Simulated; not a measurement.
# CdSnAs2 (R-3m): band structure, by script

The task is a band structure, for CdSnAs2 (R-3m).

Program: an electronic-structure code through its Python package. Level of theory: DFT r2SCAN, plane waves, PAW. These are calculated values, not measurements.

### 1 Starting point

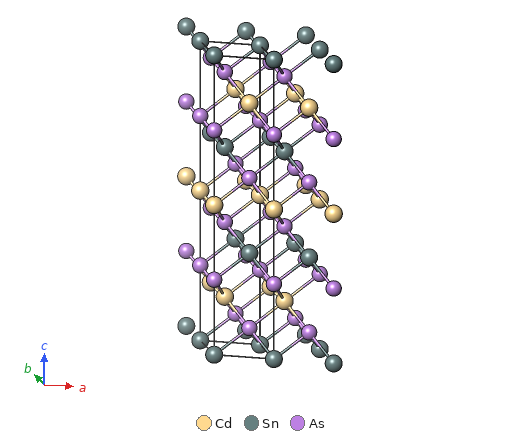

The starting structure, viewed slightly off an axis; cadmium orange, tin teal, arsenic purple. 2×2×1 cells are drawn. The cell is the conventional one. Atoms on cell faces are repeated.

Input file POSCAR:

```text
CdSnAs2
1.0
   2.02374876    1.16841189    6.64747988
  -2.02374876    1.16841189    6.64747988
   0.00000000   -2.33682378    6.64747988
Cd Sn As
1 1 2
Direct
   0.50000000    0.50000000    0.50000000
   0.00000000    0.00000000    0.00000000
   0.25054100    0.25054100    0.25054100
   0.74945900    0.74945900    0.74945900
```

### 2 The code

cdsnas2_bands.py reads:

```python
"""Bands of CdSnAs2 along a path through the zone."""

import argparse
import warnings

import dft
from ase.io import read
import matplotlib.pyplot as plt
import numpy as np

parser = argparse.ArgumentParser(description="Bands of CdSnAs2 along a path through the zone.")
parser.add_argument("--extra-bands", type=int, required=True, help="SCF control")
args = parser.parse_args()


def main() -> None:
    warnings.simplefilter("ignore", dft.DeckWarning)

    atoms = read("POSCAR", format="vasp")
    crystal = dft.Crystal.from_ase(atoms)

    # high-symmetry points in fractions of the reciprocal vectors
    path = [
        ("H_0", (0.5, -0.18726, 0.18726)),
        ("L", (0.5, 0.0, 0.0)),
        ("G", (0.0, 0.0, 0.0)),
        ("S_0", (0.34363, -0.34363, 0.0)),
    ]
    base = crystal.calculation()
    base = base.functional(dft.Functional.R2SCAN)
    base = base.pseudopotentials("paw")
    base = base.kpoints(6)
    base = base.occupations(dft.OccupationsMethod.FIXED)
    base = base.band_structure([point for _, point in path], intervals=10)
    base = base.scf(extra_bands=args.extra_bands)
    base = base.electric_field_gradient().density()
    outcome = base.run(threads=1)
    summary = outcome.report

    print("%-22s %14.5f eV" % ("F = E - TS", summary["free_energy_ev"]))
    print("%-22s %14.5f eV" % ("E", summary["internal_energy_ev"]))
    print("%-22s %14.5f eV" % ("Harris-Foulkes", summary["harris_foulkes_ev"]))
    print("%-22s %14.5f eV" % ("Fermi level", summary["fermi_energy_ev"]))

    for row in summary["efg"]:
        print({k: round(v, 4) if isinstance(v, float) else v for k, v in row.items() if not isinstance(v, (list, dict))})

    rho = outcome.density()
    total = sum(ch.density_e_per_ang3 for ch in rho.channels[:2]) if len(rho.channels) < 3 else rho.channels[0].density_e_per_ang3
    print("grid", rho.dims, "electrons", round(float(total.mean() * rho.cell_volume_ang3), 4))
    profile = total.mean(axis=(1, 2))
    print("planar average along grid axis 0 (e/A^3):")
    print(np.array2string(profile[:: max(len(profile) // 16, 1)], precision=4))

    bands = outcome.band_structure()
    fermi = bands.fermi_energy_ev
    print(f"zero of the bands: {fermi:.3f} eV, the Fermi level found on the SCF mesh")
    reciprocal = 2 * np.pi * np.linalg.inv(outcome.lattice.cell_ang).T
    steps = np.linalg.norm(np.diff(bands.kpoints_frac @ reciprocal, axis=0), axis=1)
    distance = np.concatenate([[0], np.cumsum(steps)])
    fig, ax = plt.subplots(figsize=(5, 4))
    for channel, colour in zip(bands.channels, ("C0", "C3")):
        ax.plot(distance, channel.eigenvalues_ev - fermi, colour, lw=1)
    ax.set_xticks(distance[::10], [label for label, _ in path])
    ax.set(ylim=(-4, 4), ylabel="E - E_F (eV)", xlim=(0, distance[-1]))
    ax.grid(axis="x")
    fig.savefig("bands.png", dpi=100)
    first = bands.channels[0].eigenvalues_ev - fermi
    near = np.argsort(np.abs(first.mean(axis=0)))[:4]
    for band in sorted(near):
        print(f"band {band + 1}: {first[:, band].min():.3f} to {first[:, band].max():.3f} eV")


if __name__ == "__main__":
    main()
```

### 3 The input behind the calls

The package turns the script's settings into the engine's input:

```yaml
crystal:
  lattice:
    - [2.02374876, 1.16841189, 6.64747988]
    - [-2.02374876, 1.16841189, 6.64747988]
    - [0.0, -2.33682378, 6.64747988]
  atoms:
    - { symbol: Cd, position: [0.5, 0.5, 0.5] }
    - { symbol: Sn, position: [0.0, 0.0, 0.0] }
    - { symbol: As, position: [0.250541, 0.250541, 0.250541] }
    - { symbol: As, position: [0.749459, 0.749459, 0.749459] }
kpoints:
  mp_grid:
    grid: [6, 6, 6]
  band_path:
    path:
      - [0.5, -0.18726, 0.18726]
      - [0.5, 0.0, 0.0]
      - [0.0, 0.0, 0.0]
      - [0.34363, -0.34363, 0.0]
    npoints: 10
hamiltonian:
  xc: r2scan
  pseudopotentials:
    kind: paw
scf:
  n_extra_bands: 10
  occupations:
    method: fixed
output:
  write_density: true
  efg: {}
```

### 4 Running it

Launch:

```sh
python cdsnas2_bands.py --extra-bands 10
```

Standard output:

```text
RunWarning: iter 1: σ=0 fill of 32 bands saw a band overlap (occupied 10.7968 eV > unoccupied 9.7984 eV) — on an unconverged iterate often a transient of an unconverged empty band; one that stands at the close is told there (band_overlap_at_count); if the run fails to converge, the spectrum is likely genuinely [...]
RunWarning: a fill by count may have filled part of one level: at k-index 0 the highest filled band, 10.722222 eV, and the lowest empty band, 10.722222 eV, stand 7.105e-14 eV apart, within the solve's uncertainty, 3.162e-4 eV. If they are one level, whatever splits it, however little, can move the result. A smearing [...]
RunWarning: the bands overlap at the fill by count (32 filled at each k-point of a channel): the highest filled level, 10.892279 eV at k-index 8, stands 1.0468 eV over the lowest empty one, 9.845465 eV at k-index 16, so that a fill of the lowest levels lies lower and no gap is reported. A metal, or a carrier in a [...]
F = E - TS               -24035.85813 eV
E                        -24035.85813 eV
Harris-Foulkes           -24035.85813 eV
Fermi level                  10.89228 eV
{'site': 1, 'element': 'Cd', 'v_zz_1e21_v_m2': 0.517, 'eta': 0.0, 'by_run_symmetry': 'allowed', 'electrostatic_potential_v': -7706.9341}
{'site': 2, 'element': 'Sn', 'v_zz_1e21_v_m2': 1.3871, 'eta': 0.0, 'by_run_symmetry': 'allowed', 'electrostatic_potential_v': -8172.9732}
{'site': 3, 'element': 'As', 'v_zz_1e21_v_m2': -1.1728, 'eta': 0.0, 'by_run_symmetry': 'allowed', 'electrostatic_potential_v': -4517.8021}
{'site': 4, 'element': 'As', 'v_zz_1e21_v_m2': -1.1728, 'eta': 0.0, 'by_run_symmetry': 'allowed', 'electrostatic_potential_v': -4517.8021}
grid (30, 54, 30) electrons 64.0
planar average along grid axis 0 (e/A^3):
[0.6143 0.5956 0.5528 0.5188 0.5281 0.5941 0.692  0.7681 0.7782 0.7267
 0.6649 0.6488 0.6975 0.7866 0.8689 0.9018 0.8689 0.7866 0.6975 0.6488
 0.6649 0.7267 0.7782 0.7681 0.692  0.5941 0.5281 0.5188 0.5528 0.5956]
zero of the bands: 10.892 eV, the Fermi level found on the SCF mesh
band 31: -3.660 to -0.497 eV
band 32: -2.471 to 0.014 eV
band 33: -0.416 to 1.661 eV
band 34: 0.472 to 3.149 eV
```

(Warnings from the package without file and line, shortened.)

Run time: 25 s. Hardware: 1 thread of Arm Neoverse V2, shared host; peak memory 0.82 GiB.

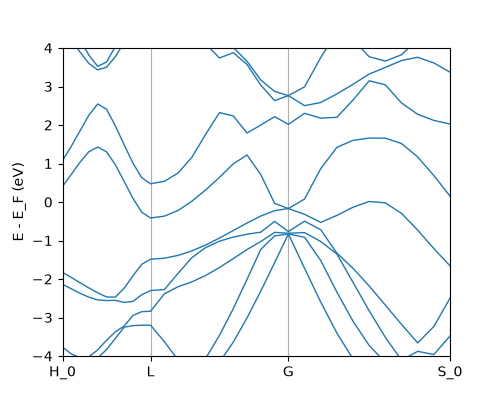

bands.png, as the script drew it.

### 5 The run's own record

From the engine's report, whether the script printed it or not:

```
                                                                  item         value
                                                     SCF cycles in all             7
                                                       k-points solved            32
                                                           plane waves          2437
                                                                 bands            42
                                                     valence electrons            64
                                                      free energy (eV)  -24035.85813
                                                      Fermi level (eV)        10.892
lowest empty less highest filled level on the mesh, by band count (eV)        -1.047
```

### 6 Band structure

The run's results hold a band table, bands.tsv.

bands.tsv at the labelled points (eV, zero at the Fermi level; the bands nearest the Fermi level):

```
point  band 29  band 30  band 31  band 32  band 33  band 34  band 35  band 36
   H0    -4.08    -3.77    -2.13    -1.83     0.40     1.07     4.54     4.95
    L    -3.20    -2.84    -2.30    -1.49    -0.42     0.47     5.17     5.19
    Γ    -0.83    -0.81    -0.77    -0.17    -0.17     2.02     2.76     2.76
   S0    -4.51    -3.48    -2.50    -1.66     0.15     2.03     3.37     5.54
```

### 7 Results

```
                      quantity                                             value
zero of the bands (as printed)  10.892 eV, the Fermi level found on the SCF mesh
          band 31 (as printed)                               -3.660 to -0.497 eV
          band 32 (as printed)                                -2.471 to 0.014 eV
          band 33 (as printed)                                -0.416 to 1.661 eV
          band 34 (as printed)                                 0.472 to 3.149 eV
```

**Reading.** The run has settings that are off on purpose, so its numbers aren't properties of the system. The input holds a mistake (fixed occupations, though the bands overlap at this level of theory), so what it prints is no property of CdSnAs2. An absolute Fermi energy rests on an arbitrary zero of the periodic potential and has no direct meaning. Grid values close to the nuclei reflect the PAW or pseudopotential construction, not the all-electron fields. This cell is a computed structure, which may not be the phase found in nature. Gaps and levels are Kohn-Sham values on a finite set of k-points, without spin-orbit coupling.
